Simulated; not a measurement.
# Charge states of H_i in AlGaN₂

An H interstitial, placed behind an N atom, on its antibonding side (H_i) in AlGaN₂ (P3m1), in a supercell of 72 atoms. The energies are PBEsol results of an electronic-structure code. Formation energies are given with chemical potentials of the pure elements. Each straight piece belongs to one charge state, whose charge is the slope; dots mark the transition levels.

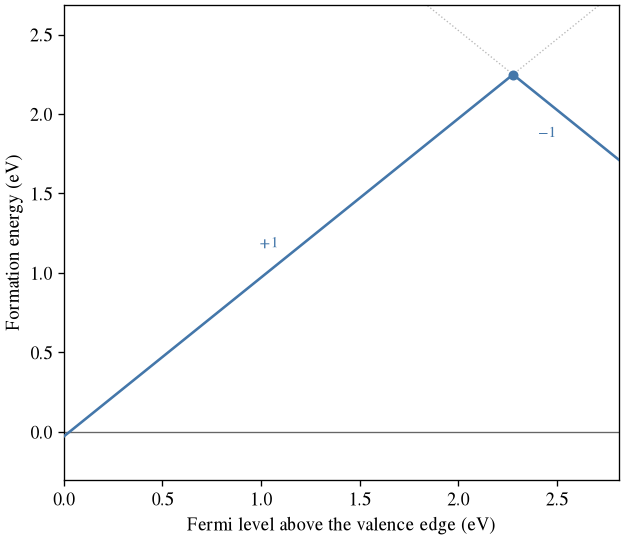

**Where is the level ε(+1/−1)?** 2.28 eV above the valence edge, which is 0.54 eV below the conduction edge.

Charge states from +1 to −1 were run. Only this site was run; in some charge states another one may be lower. The corrections for finite cell size reach 0.26 eV. PBEsol gives a gap of 2.82 eV, probably less than the measured one, and it can misplace deep levels by several tenths of an eV. The chemical potential of H is that of the pure element; where a compound with the host's elements holds it more firmly, the true limit is lower, which raises all these energies alike and leaves the levels alone. Whether AlGaN₂ takes this structure at room conditions isn't tested here.

Values given without a source come from calculations.

Wall times in the study that this comes from, which may hold more runs than are used here, all on 4 threads of Arm Neoverse V2, shared host:

| run | level | formula | atoms | charge | k-mesh | cutoff | runs | wall time |
| --- | --- | --- | --- | --- | --- | --- | --- | --- |
| relaxation of atoms | PBEsol | Al18Ga18HN36 | 73 | -1 | 1×1×1 | 420 eV | 1 | 2 min |
| relaxation of atoms | PBEsol, spin-polarised | Al18Ga18HN36 | 73 | 0 | 1×1×1 | 420 eV | 1 | 5 min |
| relaxation of atoms | PBEsol | Al18Ga18HN36 | 73 | +1 | 1×1×1 | 420 eV | 1 | 68 s |
| relaxation of atoms | PBEsol | AlGaN2 | 36 | 0 | 1×1×2 | 420 eV | 1 | 12 s |
| SCF and bands | PBEsol | AlGaN2 | 4 | 0 | 10×10×6 | 420 eV | 2 | 8.5 to 8.6 s each |
| SCF, from a saved state | PBEsol | Al18Ga18HN36 | 73 | -1 | 2×2×2 | 420 eV | 1 | 72 s |
| SCF, from a saved state | PBEsol, spin-polarised | Al18Ga18HN36 | 73 | 0 | 2×2×2 | 420 eV | 2 | 2.4 min each |
| SCF and fields at the nuclei, from a saved state | PBEsol, spin-polarised | Al18Ga18HN36 | 73 | 0 | 2×2×2 | 420 eV | 1 | 2.5 min |
| SCF, from a saved state | PBEsol | Al18Ga18HN36 | 73 | +1 | 2×2×2 | 420 eV | 1 | 77 s |
| SCF | PBEsol | AlGaN2 | 36 | 0 | 2×2×4 | 420 eV | 1 | 22 s |
| place-levels (post-processing) | PBEsol | Al18Ga18HN36 | 73 | 0 | – | – | 1 | 0.34 s |

Each time is that of one step. Some steps read the files of earlier runs, which need not all be listed here.
